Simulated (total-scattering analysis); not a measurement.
# Aqueous SrBr₂ at different concentrations

Shown are three simulated samples of aqueous SrBr₂ at 300 K that differ in molality. The method: classical molecular dynamics, divalent ions of Li, Roberts, Chakravorty and Merz (J. Chem. Theory Comput. 9, 2733 (2013)); Joung-Cheatham ions (J. Phys. Chem. B 112, 9020 (2008)); SPC/E water (Berendsen, Grigera and Straatsma, J. Phys. Chem. 91, 6269 (1987)). Each curve is an average over some 12 ps.

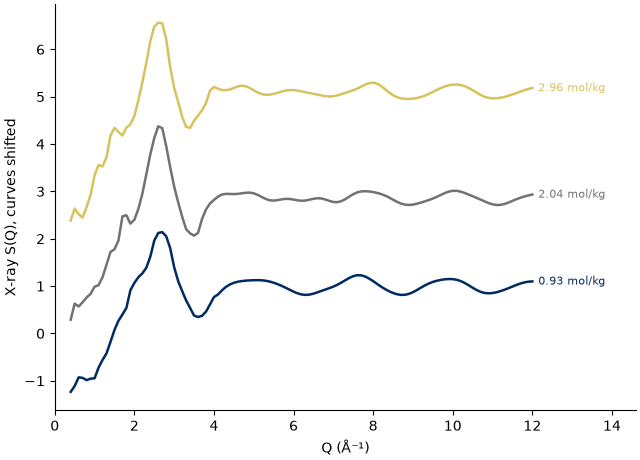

| molality (mol/kg) | density (g/cm³) | highest peak of S(Q) (Å⁻¹) | S there |
| --- | --- | --- | --- |
| 0.93 | 1.17 | 2.67 | 2.15 |
| 2.04 | 1.35 | 2.64 | 2.55 |
| 2.96 | 1.48 | 2.62 | 2.46 |

The density rises by 26 % from 0.93 mol/kg to 2.96 mol/kg. The highest peak of the X-ray S(Q) goes from 2.15 to 2.46. S(Q) may fall below zero in this (Faber–Ziman) form, because a smooth part from the difference between the atoms, ⟨f²⟩ − ⟨f⟩², is taken off first.

Measured cost of this study's runs, whether or not they are used above (LAMMPS, dynamics of 21800 steps in all), all on 1 thread of Arm Neoverse V2, shared host:

| formula | atoms | wall time |
| --- | --- | --- |
| SrH120Br2O60 | 915 | 70 s |
| Sr11H600Br22O300 | 933 | 70 s |
| Sr4H150Br8O75 | 948 | 68 s |
